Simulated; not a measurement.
# TePb: the cost of one run

Program: an electronic-structure code. Level of theory: DFT PBEsol, scalar-relativistic, plane waves, PAW. These are calculated values, not measurements.

3 further runs of the same task are left out: 1 that didn't finish, 2 set aside as unsound or not needed.

### Step 1. The structure to begin with

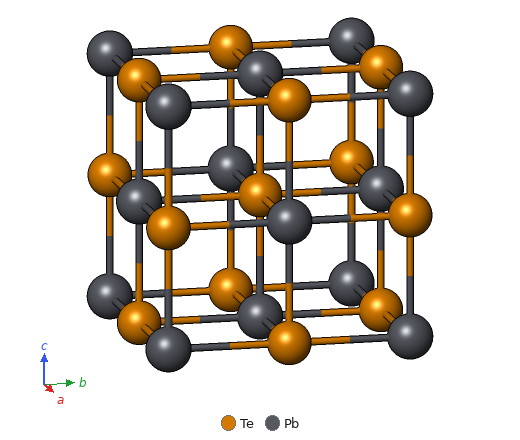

Start, viewed slightly off an axis; tellurium orange, lead dark grey. Atoms on the faces are drawn again on the opposite ones. The cell drawn here is the conventional one.

Structure file:

```cif
data_structure
_symmetry_space_group_name_H-M 'Fm-3m'
_symmetry_Int_Tables_number 225
_cell_length_a 6.4431
_cell_length_b 6.4431
_cell_length_c 6.4431
_cell_angle_alpha 90.000
_cell_angle_beta 90.000
_cell_angle_gamma 90.000
_cell_volume 267.47
loop_
_atom_site_label
_atom_site_type_symbol
_atom_site_symmetry_multiplicity
_atom_site_Wyckoff_symbol
_atom_site_fract_x
_atom_site_fract_y
_atom_site_fract_z
_atom_site_occupancy
Te1 Te 4 b 0.50000 0.00000 0.00000 1
Pb1 Pb 4 a 0.00000 0.00000 0.00000 1
```

It is the result of an earlier relaxation at this level (volume 33.43 Å³/atom; gap on the mesh: 0.65 eV).

### Step 2. Relaxing to 0.001 eV/Å

Response runs need a geometry at rest under their own mesh and occupations; hence this stricter relaxation.

input.yaml

```yaml
crystal:
  lattice:
    - [0.0, 3.2215320084, 3.2215320084]
    - [3.2215320084, 0.0, 3.2215320084]
    - [3.2215320084, 3.2215320084, 0.0]
  atoms:
    - { symbol: Te, position: [0.5, 0.5, 0.5] }
    - { symbol: Pb, position: [0.0, 0.0, 0.0] }
basis:
  ecutwfc: 420
kpoints:
  mp_grid: { grid: [8, 8, 8] }
hamiltonian:
  xc: pbesol
scf:
  occupations: { method: fixed }
output:
  forces: true
  stress: true
  eigenvalues: true
relax:
  adjacent_minimum: "off"
  f_tol: 0.001
  max_steps: 60
  cell: { stress_tol: 0.01 }
```

The run is started by

```bash
$ dft run input.yaml --threads 1 --pin off --max-ram 1228MiB --backend cpu --events-out ev --progress --plain --runs-dir out
```

**Question.** How long does this run take on 1 thread of an Arm CPU, shared host, and how much memory does it need?

About 9.6 s, with a peak of 0.35 GiB.
